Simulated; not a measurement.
Molecular dynamics of GaBSiH6S (part 1 of 3)

- system: GaBSiH6S
- method: RKS BLYP/def2-SVP

The geometry comes from this level: PBE0-D4/def2-TZVP. Figures and captions count atoms from 1; the log counts them from 0 in places.

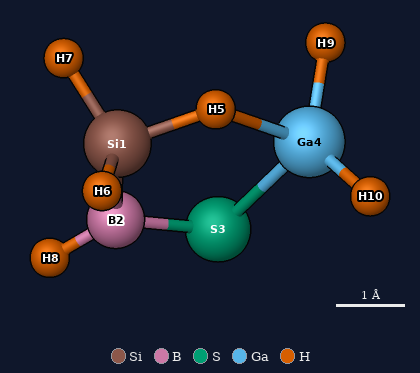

The input geometry (ball-and-stick view, seen at a tilt; atoms are numbered from 1 in the order of the input). Sticks mark near contacts. Bond lengths as drawn: B–H 1.19 Å, B–S 1.76 Å, B–Si 2.00 Å, Ga–H 1.56 to 1.98 Å, Ga–S 2.29 Å and H–Si 1.49 to 1.54 Å.

### Input file
```yaml
crystal:
  periodic: [false, false, false]
  atoms:
    - {symbol: Si, position_ang: [0.196794, 1.280931, 0.336922]}
    - {symbol: B, position_ang: [-0.762764, -0.077775, 1.452120]}
    - {symbol: S, position_ang: [-0.897318, -1.699645, 0.790576]}
    - {symbol: Ga, position_ang: [0.210729, -1.382911, -1.193983]}
    - {symbol: H, position_ang: [0.634666, 0.531890, -0.932515]}
    - {symbol: H, position_ang: [1.479369, 1.815586, 0.867438]}
    - {symbol: H, position_ang: [-0.611407, 2.406926, -0.202613]}
    - {symbol: H, position_ang: [-1.241803, 0.149013, 2.522872]}
    - {symbol: H, position_ang: [-0.706110, -1.162839, -2.439483]}
    - {symbol: H, position_ang: [1.697842, -1.861166, -1.201337]}
basis:
  gaussian: {orbitals: def2-SVP}
hamiltonian: {xc: {name: BLYP}}
md: {timestep: 1 fs, n_steps: 50, ensemble: nve, temperature: 1500, initial_velocities: maxwell_boltzmann, seed: 35}
```

Command:
```bash
dft run in.yaml --threads 4 --pin off --events-out ev --progress --plain --max-ram 10444MiB
```

### Log
```
Functional definition: BLYP
  name "BLYP"
  cite "Becke, Phys. Rev. A 38, 3098 (1988) doi:10.1103/PhysRevA.38.3098"
  cite "Lee, Yang & Parr, Phys. Rev. B 37, 785 (1988) doi:10.1103/PhysRevB.37.785"
  parameter beta = 0.0042
  parameter a = 0.04918
  parameter b = 0.132
  parameter c = 0.2533
  parameter d = 0.349
  exchange = b88_x(beta = beta)
  correlation = lyp_c(a = a, b = b, c = c, d = d)
1258 factors; their error is unknown
mean field evaluation 1: about -71848.5894 eV, gradient 4.5e1 eV
mean field evaluation 2: about -71842.5707 eV, gradient 6.7e1 eV
mean field evaluation 4: about -71853.1563 eV, gradient 5.3e0 eV
mean field evaluation 8: about -71853.1632 eV, gradient 1.1e-1 eV
mean field evaluation 16: about -71853.1632 eV, gradient 3.1e-5 eV
mean field -71853.16318588 eV, -2640.5550432578 hartree, gradient 3.1e-5 eV, S^2 0.000000; 0 other end points of the search recorded, 0 dependent functions left out
the calculation of the forces begins
reference -71853.16357057 eV, -2640.5550573950 hartree; 36, 36 occupied and 76, 76 virtual orbitals, 1258 factors
md step     0: t =     0.00 fs  T =  1500.0 K  F+E_penalty+E_count = -71853.16318588 eV  E_kin = 1.551120 eV  conserved = -71851.61206589 eV  (27 SCF iters)
these checks for a lower state are left out or cut short: starts, cluster_reference, orbital_swaps, neighbouring_geometries, increment
1258 factors; their error is unknown
mean field -71853.08260227 eV, -2640.5520818649 hartree, gradient 1.3e-5 eV, S^2 0.000000; 0 other end points of the search recorded, 0 dependent functions left out
the calculation of the forces begins
reference -71853.08298498 eV, -2640.5520959291 hartree; 36, 36 occupied and 76, 76 virtual orbitals, 1258 factors
md step     1: t =     1.00 fs  T =  1426.1 K  F+E_penalty+E_count = -71853.08260227 eV  E_kin = 1.474705 eV  conserved = -71851.60789691 eV  (30 SCF iters)
[... from here on the SCF iterations and repeated set-up lines of each step are left out, up to the last step ...]
md step     2: t =     2.00 fs  T =  1304.5 K  F+E_penalty+E_count = -71852.95120428 eV  E_kin = 1.348992 eV  conserved = -71851.60221248 eV  (30 SCF iters)
md step     3: t =     3.00 fs  T =  1207.7 K  F+E_penalty+E_count = -71852.84975784 eV  E_kin = 1.248855 eV  conserved = -71851.60090264 eV  (29 SCF iters)
md step     4: t =     4.00 fs  T =  1154.0 K  F+E_penalty+E_count = -71852.79781263 eV  E_kin = 1.193327 eV  conserved = -71851.60448603 eV  (28 SCF iters)
md step     5: t =     5.00 fs  T =  1100.5 K  F+E_penalty+E_count = -71852.74577800 eV  E_kin = 1.138000 eV  conserved = -71851.60777813 eV  (29 SCF iters)
md step     6: t =     6.00 fs  T =  1003.2 K  F+E_penalty+E_count = -71852.64501396 eV  E_kin = 1.037363 eV  conserved = -71851.60765075 eV  (30 SCF iters)
md step     7: t =     7.00 fs  T =   860.6 K  F+E_penalty+E_count = -71852.49503423 eV  E_kin = 0.889918 eV  conserved = -71851.60511616 eV  (30 SCF iters)
md step     8: t =     8.00 fs  T =   706.2 K  F+E_penalty+E_count = -71852.33254359 eV  E_kin = 0.730230 eV  conserved = -71851.60231373 eV  (29 SCF iters)
md step     9: t =     9.00 fs  T =   579.8 K  F+E_penalty+E_count = -71852.20019038 eV  E_kin = 0.599589 eV  conserved = -71851.60060136 eV  (29 SCF iters)
md step    10: t =    10.00 fs  T =   506.9 K  F+E_penalty+E_count = -71852.12467230 eV  E_kin = 0.524225 eV  conserved = -71851.60044756 eV  (29 SCF iters)
md step    11: t =    11.00 fs  T =   490.0 K  F+E_penalty+E_count = -71852.10846688 eV  E_kin = 0.506734 eV  conserved = -71851.60173291 eV  (29 SCF iters)
md step    12: t =    12.00 fs  T =   510.7 K  F+E_penalty+E_count = -71852.13183160 eV  E_kin = 0.528071 eV  conserved = -71851.60376088 eV  (29 SCF iters)
md step    13: t =    13.00 fs  T =   540.8 K  F+E_penalty+E_count = -71852.16450051 eV  E_kin = 0.559264 eV  conserved = -71851.60523610 eV  (30 SCF iters)
md step    14: t =    14.00 fs  T =   561.3 K  F+E_penalty+E_count = -71852.18562398 eV  E_kin = 0.580472 eV  conserved = -71851.60515191 eV  (29 SCF iters)
md step    15: t =    15.00 fs  T =   573.3 K  F+E_penalty+E_count = -71852.19729434 eV  E_kin = 0.592885 eV  conserved = -71851.60440885 eV  (29 SCF iters)
md step    16: t =    16.00 fs  T =   586.7 K  F+E_penalty+E_count = -71852.21130894 eV  E_kin = 0.606737 eV  conserved = -71851.60457226 eV  (29 SCF iters)
md step    17: t =    17.00 fs  T =   603.4 K  F+E_penalty+E_count = -71852.22863512 eV  E_kin = 0.623947 eV  conserved = -71851.60468766 eV  (29 SCF iters)
md step    18: t =    18.00 fs  T =   625.0 K  F+E_penalty+E_count = -71852.25010803 eV  E_kin = 0.646277 eV  conserved = -71851.60383077 eV  (28 SCF iters)
md step    19: t =    19.00 fs  T =   660.7 K  F+E_penalty+E_count = -71852.28695173 eV  E_kin = 0.683227 eV  conserved = -71851.60372506 eV  (29 SCF iters)
md step    20: t =    20.00 fs  T =   710.5 K  F+E_penalty+E_count = -71852.33971896 eV  E_kin = 0.734738 eV  conserved = -71851.60498049 eV  (29 SCF iters)
md step    21: t =    21.00 fs  T =   758.5 K  F+E_penalty+E_count = -71852.39030010 eV  E_kin = 0.784308 eV  conserved = -71851.60599206 eV  (29 SCF iters)
md step    22: t =    22.00 fs  T =   790.0 K  F+E_penalty+E_count = -71852.42284326 eV  E_kin = 0.816906 eV  conserved = -71851.60593720 eV  (30 SCF iters)
md step    23: t =    23.00 fs  T =   803.6 K  F+E_penalty+E_count = -71852.43634464 eV  E_kin = 0.830938 eV  conserved = -71851.60540674 eV  (30 SCF iters)
md step    24: t =    24.00 fs  T =   805.0 K  F+E_penalty+E_count = -71852.43751602 eV  E_kin = 0.832399 eV  conserved = -71851.60511683 eV  (30 SCF iters)
md step    25: t =    25.00 fs  T =   798.4 K  F+E_penalty+E_count = -71852.43074377 eV  E_kin = 0.825653 eV  conserved = -71851.60509101 eV  (30 SCF iters)
md step    26: t =    26.00 fs  T =   786.7 K  F+E_penalty+E_count = -71852.41802450 eV  E_kin = 0.813485 eV  conserved = -71851.60453981 eV  (29 SCF iters)
md step    27: t =    27.00 fs  T =   780.6 K  F+E_penalty+E_count = -71852.41010134 eV  E_kin = 0.807237 eV  conserved = -71851.60286431 eV  (29 SCF iters)
md step    28: t =    28.00 fs  T =   803.4 K  F+E_penalty+E_count = -71852.43240114 eV  E_kin = 0.830756 eV  conserved = -71851.60164556 eV  (29 SCF iters)
md step    29: t =    29.00 fs  T =   867.4 K  F+E_penalty+E_count = -71852.50047299 eV  E_kin = 0.896976 eV  conserved = -71851.60349674 eV  (29 SCF iters)
md step    30: t =    30.00 fs  T =   945.5 K  F+E_penalty+E_count = -71852.58516068 eV  E_kin = 0.977763 eV  conserved = -71851.60739745 eV  (29 SCF iters)
md step    31: t =    31.00 fs  T =   985.2 K  F+E_penalty+E_count = -71852.62819933 eV  E_kin = 1.018780 eV  conserved = -71851.60941908 eV  (29 SCF iters)
md step    32: t =    32.00 fs  T =   958.4 K  F+E_penalty+E_count = -71852.59859507 eV  E_kin = 0.991032 eV  conserved = -71851.60756271 eV  (29 SCF iters)
md step    33: t =    33.00 fs  T =   889.7 K  F+E_penalty+E_count = -71852.52332629 eV  E_kin = 0.920037 eV  conserved = -71851.60328978 eV  (27 SCF iters)
md step    34: t =    34.00 fs  T =   836.4 K  F+E_penalty+E_count = -71852.46539183 eV  E_kin = 0.864954 eV  conserved = -71851.60043750 eV  (29 SCF iters)
md step    35: t =    35.00 fs  T =   837.2 K  F+E_penalty+E_count = -71852.46728630 eV  E_kin = 0.865720 eV  conserved = -71851.60156669 eV  (29 SCF iters)
md step    36: t =    36.00 fs  T =   879.4 K  F+E_penalty+E_count = -71852.51422891 eV  E_kin = 0.909367 eV  conserved = -71851.60486230 eV  (29 SCF iters)
md step    37: t =    37.00 fs  T =   919.6 K  F+E_penalty+E_count = -71852.55799130 eV  E_kin = 0.950939 eV  conserved = -71851.60705231 eV  (30 SCF iters)
md step    38: t =    38.00 fs  T =   924.9 K  F+E_penalty+E_count = -71852.56359714 eV  E_kin = 0.956384 eV  conserved = -71851.60721329 eV  (29 SCF iters)
md step    39: t =    39.00 fs  T =   890.3 K  F+E_penalty+E_count = -71852.52658023 eV  E_kin = 0.920646 eV  conserved = -71851.60593425 eV  (30 SCF iters)
md step    40: t =    40.00 fs  T =   835.1 K  F+E_penalty+E_count = -71852.46712264 eV  E_kin = 0.863565 eV  conserved = -71851.60355749 eV  (30 SCF iters)
md step    41: t =    41.00 fs  T =   794.4 K  F+E_penalty+E_count = -71852.42266713 eV  E_kin = 0.821458 eV  conserved = -71851.60120953 eV  (30 SCF iters)
md step    42: t =    42.00 fs  T =   799.4 K  F+E_penalty+E_count = -71852.42791064 eV  E_kin = 0.826641 eV  conserved = -71851.60127003 eV  (29 SCF iters)
md step    43: t =    43.00 fs  T =   848.6 K  F+E_penalty+E_count = -71852.48146807 eV  E_kin = 0.877566 eV  conserved = -71851.60390221 eV  (29 SCF iters)
md step    44: t =    44.00 fs  T =   906.6 K  F+E_penalty+E_count = -71852.54407844 eV  E_kin = 0.937533 eV  conserved = -71851.60654520 eV  (29 SCF iters)
md step    45: t =    45.00 fs  T =   934.6 K  F+E_penalty+E_count = -71852.57420492 eV  E_kin = 0.966461 eV  conserved = -71851.60774373 eV  (29 SCF iters)
md step    46: t =    46.00 fs  T =   913.0 K  F+E_penalty+E_count = -71852.55177700 eV  E_kin = 0.944101 eV  conserved = -71851.60767567 eV  (29 SCF iters)
md step    47: t =    47.00 fs  T =   843.8 K  F+E_penalty+E_count = -71852.47885718 eV  E_kin = 0.872527 eV  conserved = -71851.60633028 eV  (29 SCF iters)
md step    48: t =    48.00 fs  T =   750.5 K  F+E_penalty+E_count = -71852.37955262 eV  E_kin = 0.776035 eV  conserved = -71851.60351721 eV  (29 SCF iters)
md step    49: t =    49.00 fs  T =   675.8 K  F+E_penalty+E_count = -71852.29940120 eV  E_kin = 0.698801 eV  conserved = -71851.60060067 eV  (29 SCF iters)
these checks for a lower state are left out or cut short: starts, cluster_reference, orbital_swaps, neighbouring_geometries, increment
1258 factors; their error is unknown
mean field -71852.28217661 eV, -2640.5226667644 hartree, gradient 1.0e-5 eV, S^2 0.000000; 0 other end points of the search recorded, 0 dependent functions left out
the calculation of the forces begins
reference -71852.28256791 eV, -2640.5226811445 hartree; 36, 36 occupied and 76, 76 virtual orbitals, 1258 factors
1258 factors; their error is unknown
mean field evaluation 416: about -71852.2822 eV, gradient 9.7e-2 eV
mean field -71852.28217661 eV, -2640.5226667644 hartree, gradient 1.0e-5 eV, S^2 0.000000; 1 other end points of the search recorded, 0 dependent functions left out
the calculation of the forces begins
reference -71852.28256791 eV, -2640.5226811445 hartree; 36, 36 occupied and 76, 76 virtual orbitals, 1258 factors
md step    50: t =    50.00 fs  T =   659.1 K  F+E_penalty+E_count = -71852.28217661 eV  E_kin = 0.681585 eV  conserved = -71851.60059122 eV  (29 SCF iters)
```

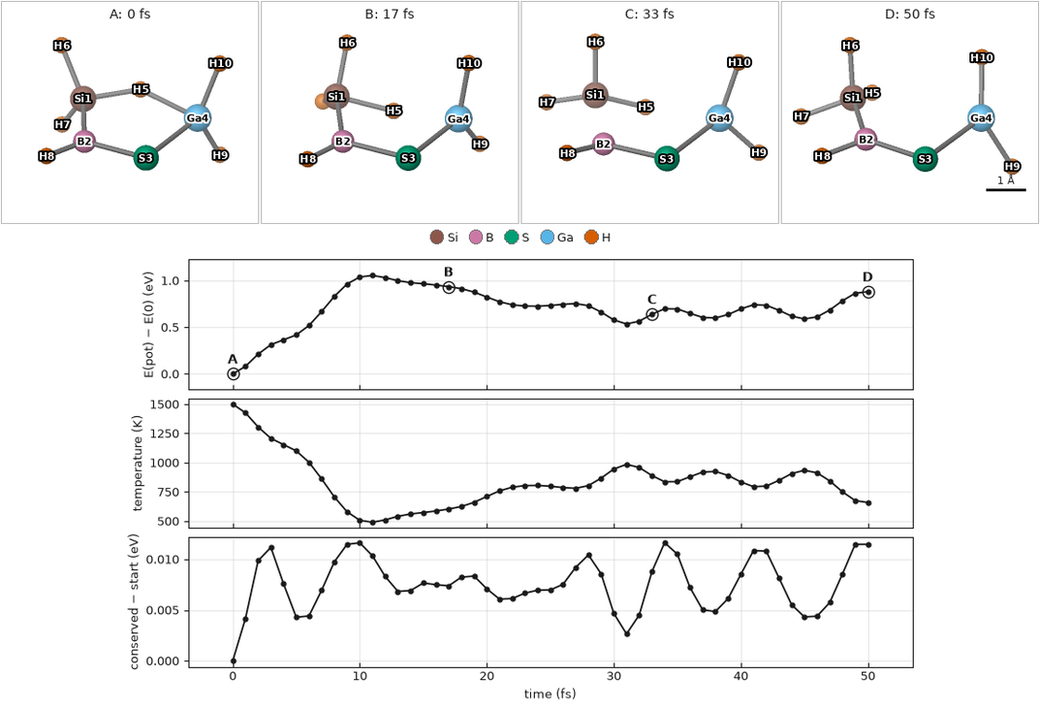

Frames of the molecular dynamics (ball-and-stick, seen at a tilt) above the curves, on which the letters mark them. The trajectory kept here has 51 frames over 50 fs. The temperature starts at 1500 K, ranges from 490 to 1500 K and averages 849 K over the second half. The potential energy ends 0.881 eV above its first value. The conserved quantity stays within 0.012 eV. After an unweighted best fit of the last frame on the first, the root-mean-square displacement is 0.67 Å, and H5 has moved furthest (1.28 Å).

```
Total energy: -71852.28256791 eV, -2640.5226811445 hartree
Atom 0 at     0.186351     1.483991     0.428591 Å, force    -0.753856     0.778761    -0.171830 eV/Å
Atom 1 at    -0.704615    -0.020897     1.342211 Å, force    -1.073140    -0.376909     0.385393 eV/Å
Atom 2 at    -0.927067    -1.717212     0.843879 Å, force     0.455505    -0.118334    -0.278512 eV/Å
Atom 3 at     0.224856    -1.491102    -1.254420 Å, force    -1.358636    -0.345449     0.178505 eV/Å
Atom 4 at     0.305716     2.090566    -0.911180 Å, force    -0.222037    -0.525207    -1.011395 eV/Å
Atom 5 at     1.532509     1.490186     0.839873 Å, force     2.009357     0.017562     0.782744 eV/Å
Atom 6 at    -0.504235     2.571305     1.084826 Å, force    -0.383311     1.076771     0.595993 eV/Å
Atom 7 at    -1.269024     0.432125     2.393670 Å, force     0.561470    -0.721661    -0.801330 eV/Å
Atom 8 at    -0.932395    -1.775072    -2.386266 Å, force     0.753262     0.176413     0.309909 eV/Å
Atom 9 at     1.756334    -1.155098    -1.296900 Å, force     0.011385     0.038052     0.010522 eV/Å
Dipole moment:     0.196608    -0.272386    -0.375211 e Å
```

### Trajectory as extended XYZ (Å, eV, eV/Å), 44 of the 51 frames kept, from step=0 to step=50
```
10
Properties=species:S:1:pos:R:3:forces:R:3 step=0 time_fs=0.0 energy=-71853.16319 temperature=1500.0
Si    0.1968    1.2809    0.3369   -0.0374   0.1077   0.1376
B    -0.7628   -0.0778    1.4521    0.1048   0.3184  -0.0230
S    -0.8973   -1.6996    0.7906   -0.3341  -0.6782   0.2614
Ga    0.2107   -1.3829   -1.1940    0.1872  -0.0596  -0.3906
H     0.6347    0.5319   -0.9325    0.0511  -0.0610  -0.1360
H     1.4794    1.8156    0.8674    0.2413   0.1297   0.0866
H    -0.6114    2.4069   -0.2026   -0.1293   0.2363  -0.1042
H    -1.2418    0.1490    2.5229   -0.1649   0.0733   0.3652
H    -0.7061   -1.1628   -2.4395   -0.1295   0.0158  -0.1835
H     1.6978   -1.8612   -1.2013    0.2108  -0.0825  -0.0134
10
Properties=species:S:1:pos:R:3:forces:R:3 step=1 time_fs=1.0 energy=-71853.08260 temperature=1426.1
Si    0.1960    1.2953    0.3436   -0.3800  -0.7712  -0.4162
B    -0.7606   -0.0805    1.4575    0.3507   0.2171  -0.8301
S    -0.8953   -1.7041    0.7862   -0.3725  -0.5468   0.4137
Ga    0.2090   -1.3860   -1.1939    0.5910   0.0190  -0.0982
H     0.5910    0.5188   -0.9530    0.0328   0.0536   0.1197
H     1.4854    1.7581    0.8152    0.8680   0.4262   0.3641
H    -0.5625    2.3998   -0.2580   -0.3360   0.5468  -0.1001
H    -1.2431    0.1622    2.4887   -0.4832   0.1525   1.0982
H    -0.6705   -1.1266   -2.4250   -0.3757  -0.0019  -0.5092
H     1.7087   -1.8469   -1.1664    0.1050  -0.0955  -0.0418
10
Properties=species:S:1:pos:R:3:forces:R:3 step=2 time_fs=2.0 energy=-71852.95120 temperature=1304.5
Si    0.1951    1.3094    0.3501   -0.6768  -1.3713  -0.8722
B    -0.7582   -0.0830    1.4622    0.4918   0.1326  -1.3719
S    -0.8934   -1.7086    0.7820   -0.4108  -0.4108   0.5661
Ga    0.2073   -1.3892   -1.1937    0.9606   0.0805   0.1384
H     0.5476    0.5063   -0.9724    0.0309   0.1600   0.3495
H     1.4998    1.7048    0.7664    1.3343   0.6012   0.5305
H    -0.5168    2.3980   -0.3144   -0.4376   0.7277  -0.0563
H    -1.2490    0.1768    2.4651   -0.7020   0.2000   1.5709
H    -0.6384   -1.0904   -2.4153   -0.5683  -0.0189  -0.7780
H     1.7207   -1.8335   -1.1319   -0.0220  -0.1010  -0.0768
10
Properties=species:S:1:pos:R:3:forces:R:3 step=3 time_fs=3.0 energy=-71852.84976 temperature=1207.7
Si    0.1940    1.3230    0.3563   -0.7200  -1.6092  -1.2133
B    -0.7553   -0.0854    1.4656    0.4072   0.1403  -1.4257
S    -0.8917   -1.7134    0.7779   -0.4487  -0.2779   0.7110
Ga    0.2058   -1.3923   -1.1936    1.2334   0.1464   0.2538
H     0.5045    0.4953   -0.9884    0.0447   0.2480   0.5328
H     1.5269    1.6572    0.7227    1.4185   0.6229   0.5471
H    -0.4753    2.4031   -0.3713   -0.4243   0.7399   0.0678
H    -1.2617    0.1934    2.4565   -0.6964   0.1449   1.5662
H    -0.6118   -1.0543   -2.4131   -0.6633  -0.0535  -0.9210
H     1.7323   -1.8211   -1.0981   -0.1512  -0.1019  -0.1186
```

Run time: the run behind this (10 atoms in its input) needed 59 s on 4 threads of Arm Neoverse V1. The host was shared with other jobs. The program was a development build.
